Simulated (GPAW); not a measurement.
# The O K absorption edge of ScHO₂

ScHO₂ (space group R3̄m, No. 166), a = 3.233 Å and c = 13.593 Å. The nearest neighbour of the absorbing O atom is H at 1.22 Å. GPAW gave the spectrum, with LDA and dipole transitions into the empty bands. One of the 16 atoms of the repeated cell carries a full core hole. Each line is drawn as a Gaussian of 0.9 eV full width that widens to 3.5 eV at 25 eV.

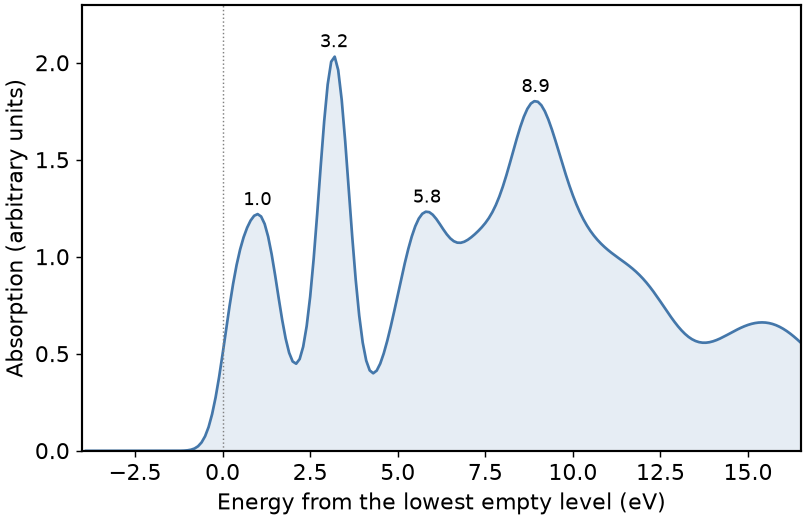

**Where does the second highest maximum lie, and how high is it beside the highest?** At 8.9 eV, with 89 % of the height.

**At what energy does the absorption peak in the range shown?** 3.2 eV above the lowest empty level.

**At what energy does the curve first reach half of its greatest height?** At about 0.5 eV.

The holes repeat every 5.9 Å, close enough that they may still act on each other. Whether ScHO₂ takes this structure at room conditions isn't tested here.

Values given without a source come from calculations.

Measured cost of the runs behind these results (GPAW, LDA, ScHO2, cutoff 500 eV), all on 4 MPI ranks of AMD EPYC 7R13 (Zen 3), shared host:

| run | atoms | k-mesh | spectrum's k-mesh | empty bands | core hole | wall time |
| --- | --- | --- | --- | --- | --- | --- |
| SCF | 4 | 9×9×9 | – | – | – | 42 s |
| core-level spectrum | 16 | 4×4×4 | 5×5×5 | 120 | FCH | 2.3 min |
